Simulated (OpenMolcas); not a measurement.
# Multiconfigurational calculation for Co²⁺

- system: Co²⁺, among 6 point charges of −2.2 e at 1.84 Å, octahedron (Oh), whose field is part of the energies.
- method: state-averaged SS-CASPT2, IPEA shift 0.25, imaginary shift 0.1 hartree, closed shells 3s 3p correlated, active space 7 electrons in the shell 3d, basis ANO-RCC-VDZP, DKH2 scalar Hamiltonian, spin-orbit coupling by RASSI with atomic mean-field integrals (OpenMolcas)

## Log (extracts)
```
--- CASPT2 ---
Orbital specifications:
      -----------------------

      Symmetry species                           1   2
                                                ag  au
      Frozen orbitals                            2   3
      Inactive orbitals                          1   3
      Active orbitals                            5   0
      Secondary orbitals                         7  13
      Deleted orbitals                           0   0
      Number of basis functions                 15  19
Type of calculation                        SS-CASPT2
      Fock operator                              state-specific
      IPEA shift                                 0.25
      Real shift                                 0.00
      Imaginary shift                            0.10
      The input orbitals will be transformed to quasi-canonical
Reference energy:       -1398.6468393089
      E2 (Non-variational):      -0.4057379383
      Shift correction:          -0.0001514710
      E2 (Variational):          -0.4058894093
      Total energy:           -1399.0527287181
      Residual norm:              0.0000003012
      Reference weight:           0.93282
      Contributions to the CASPT2 correlation energy
      Active & Virtual Only:         -0.1728192368
      One Inactive Excited:          -0.1713470342
      Two Inactive Excited:          -0.0615716673
Reference energy:       -1398.6468393089
      E2 (Non-variational):      -0.4049864460
      Shift correction:          -0.0001366252
      E2 (Variational):          -0.4051230712
      Total energy:           -1399.0519623801
      Residual norm:              0.0000002487
      Reference weight:           0.93307
      Contributions to the CASPT2 correlation energy
      Active & Virtual Only:         -0.1722985652
      One Inactive Excited:          -0.1711941117
      Two Inactive Excited:          -0.0614937691
::    CASPT2 Root  1     Total energy:  -1399.05272872
::    CASPT2 Root  2     Total energy:  -1399.05196238
::    CASPT2 Root  3     Total energy:  -1399.05196722
::    CASPT2 Root  4     Total energy:  -1399.01109246
::    CASPT2 Root  5     Total energy:  -1399.01107632
::    CASPT2 Root  6     Total energy:  -1399.01075200
::    CASPT2 Root  7     Total energy:  -1398.96450829
::    CASPT2 Root  8     Total energy:  -1398.94748564
::    CASPT2 Root  9     Total energy:  -1398.94787630
::    CASPT2 Root 10     Total energy:  -1398.94750029
--- CASPT2 ---
Orbital specifications:
      -----------------------

      Symmetry species                           1   2
                                                ag  au
      Frozen orbitals                            2   3
      Inactive orbitals                          1   3
      Active orbitals                            5   0
      Secondary orbitals                         7  13
      Deleted orbitals                           0   0
      Number of basis functions                 15  19
Type of calculation                        SS-CASPT2
      Fock operator                              state-specific
      IPEA shift                                 0.25
      Real shift                                 0.00
      Imaginary shift                            0.10
      The input orbitals will be transformed to quasi-canonical
Reference energy:       -1398.5759820762
      E2 (Non-variational):      -0.4122256040
      Shift correction:          -0.0001244600
      E2 (Variational):          -0.4123500640
      Total energy:           -1398.9883321402
      Residual norm:              0.0000000733
      Reference weight:           0.93350
      Contributions to the CASPT2 correlation energy
      Active & Virtual Only:         -0.1760572020
      One Inactive Excited:          -0.1729054850
      Two Inactive Excited:          -0.0632629170
Reference energy:       -1398.5759820753
      E2 (Non-variational):      -0.4121359107
      Shift correction:          -0.0000947722
      E2 (Variational):          -0.4122306828
      Total energy:           -1398.9882127581
      Residual norm:              0.0000002668
      Reference weight:           0.93351
      Contributions to the CASPT2 correlation energy
      Active & Virtual Only:         -0.1760350134
      One Inactive Excited:          -0.1728388128
      Two Inactive Excited:          -0.0632620845
::    CASPT2 Root  1     Total energy:  -1398.98833214
::    CASPT2 Root  2     Total energy:  -1398.98821276
::    CASPT2 Root  3     Total energy:  -1398.96643023
::    CASPT2 Root  4     Total energy:  -1398.96639892
::    CASPT2 Root  5     Total energy:  -1398.96639845
::    CASPT2 Root  6     Total energy:  -1398.96169399
::    CASPT2 Root  7     Total energy:  -1398.96168415
::    CASPT2 Root  8     Total energy:  -1398.96168825
::    CASPT2 Root  9     Total energy:  -1398.94305820
::    CASPT2 Root 10     Total energy:  -1398.94776315
::    CASPT2 Root 11     Total energy:  -1398.94779545
::    CASPT2 Root 12     Total energy:  -1398.94779577
::    CASPT2 Root 13     Total energy:  -1398.92316615
::    CASPT2 Root 14     Total energy:  -1398.92319952
::    CASPT2 Root 15     Total energy:  -1398.92320488
::    CASPT2 Root 16     Total energy:  -1398.91741077
::    CASPT2 Root 17     Total energy:  -1398.91735968
::    CASPT2 Root 18     Total energy:  -1398.91736199
::    CASPT2 Root 19     Total energy:  -1398.91268975
::    CASPT2 Root 20     Total energy:  -1398.91319106
::    CASPT2 Root 21     Total energy:  -1398.89765440
::    CASPT2 Root 22     Total energy:  -1398.89765677
::    CASPT2 Root 23     Total energy:  -1398.89763361
::    CASPT2 Root 24     Total energy:  -1398.88760550
::    CASPT2 Root 25     Total energy:  -1398.88727443
::    CASPT2 Root 26     Total energy:  -1398.88703681
::    CASPT2 Root 27     Total energy:  -1398.88704732
::    CASPT2 Root 28     Total energy:  -1398.88704730
::    CASPT2 Root 29     Total energy:  -1398.85469318
::    CASPT2 Root 30     Total energy:  -1398.85471927
```

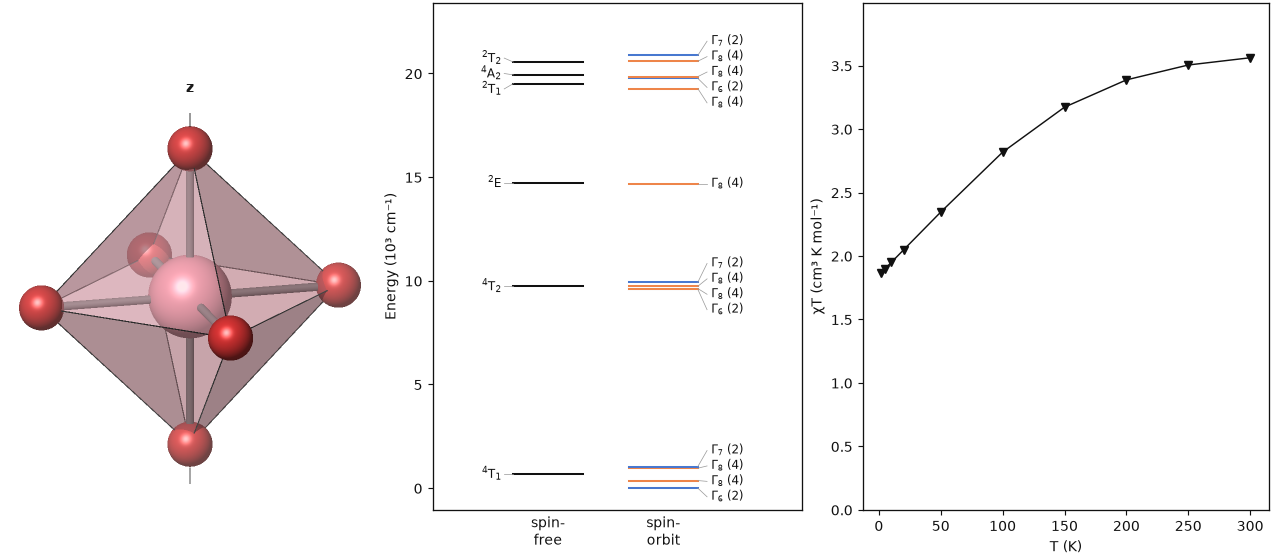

Figure 1. Co²⁺ (3d⁷) among 6 point charges of −2.2 e at 1.84 Å, arranged as: octahedron (Oh), with its levels and susceptibility. Labels give the representation in O, Td, D4 or D3 as the site allows (double group for half-integer spin) where it could be assigned and, in brackets, the degeneracy; spin-free states, where drawn, share the zero of the spin-orbit levels. Powder susceptibility by Van Vleck's formula. The ground level is Γ₆, a Kramers doublet, 100 % from states of spin multiplicity 4. Its principal g values are 4.44, 4.44 and 4.44, isotropic. The next level lies at 365 cm⁻¹ (Γ₈). The lowest spin-free state is ⁴T₁, from the free-ion F term; of the same spin there follow at 9,050 cm⁻¹ (⁴T₂) and 19,300 cm⁻¹ (⁴A₂) above it. χT is 1.87 cm³ K mol⁻¹ at 2 K and 3.56 at 300 K, an effective moment of 5.34 μB.

## The input
```
&GATEWAY
Coord
1

Co 0.0 0.0 0.0
Basis=ANO-RCC-VDZP
Group=XYZ
NoMove
AngMom=0.0 0.0 0.0
AMFI
XField
3 Angstrom 0
1.840000 0.000000 0.000000 -2.200000
0.000000 1.840000 0.000000 -2.200000
0.000000 0.000000 1.840000 -2.200000
&SEWARD
&RASSCF
FileOrb=start.orb
Symmetry=1
Spin=4
nActEl=7 0 0
Inactive=3 6
Ras2=5 0
CIRoot=10 10 1
SDav=10
CIMx=300
Iter=120 100
PrWF=0.3
OrbListing=Nothing
MaxOrb=0
>>> COPY $Project.JobIph JOB001
&RASSCF
FileOrb=start.orb
Symmetry=1
Spin=2
nActEl=7 0 0
Inactive=3 6
Ras2=5 0
CIRoot=40 40 1
SDav=40
CIMx=300
Iter=120 100
PrWF=0.3
OrbListing=Nothing
MaxOrb=0
>>> COPY $Project.JobIph JOB002
&RASSI
NrOfJobIphs=2 10 40
1 2 3 4 5 6 7 8 9 10
1 2 3 4 5 6 7 8 9 10 11 12 13 14 15 16 17 18 19 20 21 22 23 24 25 26 27
28 29 30 31 32 33 34 35 36 37 38 39 40
IphNames
JOB001
JOB002
EJob
SpinOrbit
DIPRint=1.0
SOCoupling=1000.0
Subsets=2
Property=9
'ANGMOM' 1 'ANGMOM' 2 'ANGMOM' 3 'MLTPL  1' 1 'MLTPL  1' 2 'MLTPL  1' 3
'AMFI' 1 'AMFI' 2 'AMFI' 3
SOProperty=3
'ANGMOM' 1 'ANGMOM' 2 'ANGMOM' 3
>>> COPY JOB001 $Project.JobIph
&CASPT2
Multistate=10 1 2 3 4 5 6 7 8 9 10
NoMult
Frozen=2 3
IPEA=0.25
Imaginary=0.1
MaxIter=60
WThr=0.0 0.3 0.05
PrWF=0.5
NoMix
>>> COPY JOB002 $Project.JobIph
&CASPT2
Multistate=40 1 2 3 4 5 6 7 8 9 10 11 12 13 14 15 16 17 18 19 20 21 22
23 24 25 26 27 28 29 30 31 32 33 34 35 36 37 38 39 40
NoMult
Frozen=2 3
IPEA=0.25
Imaginary=0.1
MaxIter=60
WThr=0.0 0.3 0.05
PrWF=0.5
NoMix
```

The file start.orb holds starting orbitals from an earlier step. A driver script formed the levels outside the program, from RASSI's spin-orbit matrix and the CASPT2 energies (for multi-state variants, the effective Hamiltonian), averaged over the components of each term or state. The log and the time are those of the CASPT2 step.

Command:
```bash
OMP_NUM_THREADS=1 MOLCAS_MEM=1689 MOLCAS_PROJECT=a pymolcas a.inp > a.log  # once for each step of the input, in one work folder
```

## Key numbers

- outcome: converged
- energy of the lowest spin-free term: −1399.05222 hartree
- energy of the lowest spin-orbit level: −1399.05532 hartree
- CASPT2 correlation energy: −0.4054 hartree
- largest spread among components of a term: 168.2 cm⁻¹
- lowest reference weight: 0.927
- hardware: 1 thread of Intel Xeon (Granite Rapids), 192 GiB of memory available, shared host
- wall time: 1.8 s

## Remarks

The components of ⁴T1, which symmetry makes degenerate, are split by 168 cm⁻¹ in CASPT2, and those of 4 more by over 50 cm⁻¹. This is an artefact; the levels of such states rest on averages and are uncertain by about as much. Limits: point charges lack covalency, field too small at true ligand charges; small active space favours high spin, ground spin may be wrong.
